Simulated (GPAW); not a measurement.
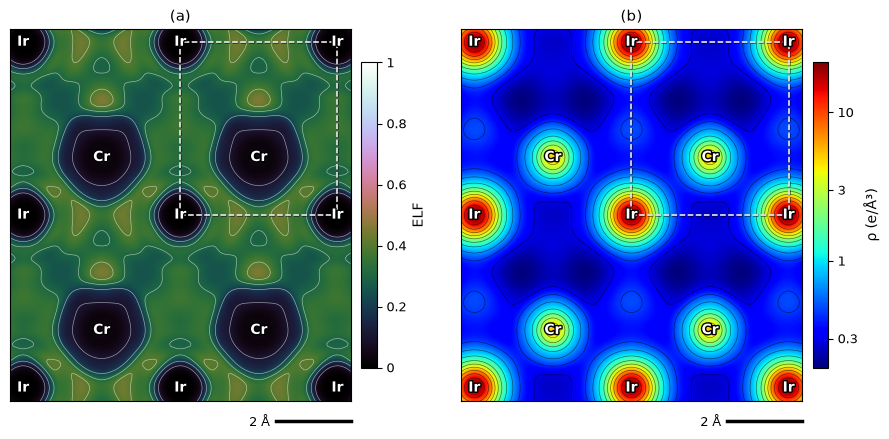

Figure. CrIr. (a) electron localisation function; (b) valence pseudo-density on the (110) plane of the conventional cell.

Space group P-6m2; a structure from a database of computed crystals, not necessarily the ambient phase; computed pressure about −6 GPa in this cell; spin-polarised.

The calculation used GPAW, Kohn-Sham DFT of a periodic cell, PBEsol, PAW data sets made by gpaw-setup for the functional.

Core electrons are frozen (PAW), and the valence fields are smoothed inside the atomic spheres.

What does the map show?

Answer. The plane passes through Ir and Cr nuclei.
Cr–Ir (2.60 Å): ρ is about 0.43 e/Å³ halfway; the ELF is about 0.40 at the midpoint.
Between the atoms the lowest density in this plane is 0.19 e/Å³.

Cost: the PBEsol single point behind this (2 atoms in its input) took 71 s of wall time on one thread of Arm Neoverse V2. The host was shared with other jobs, which can slow a run.
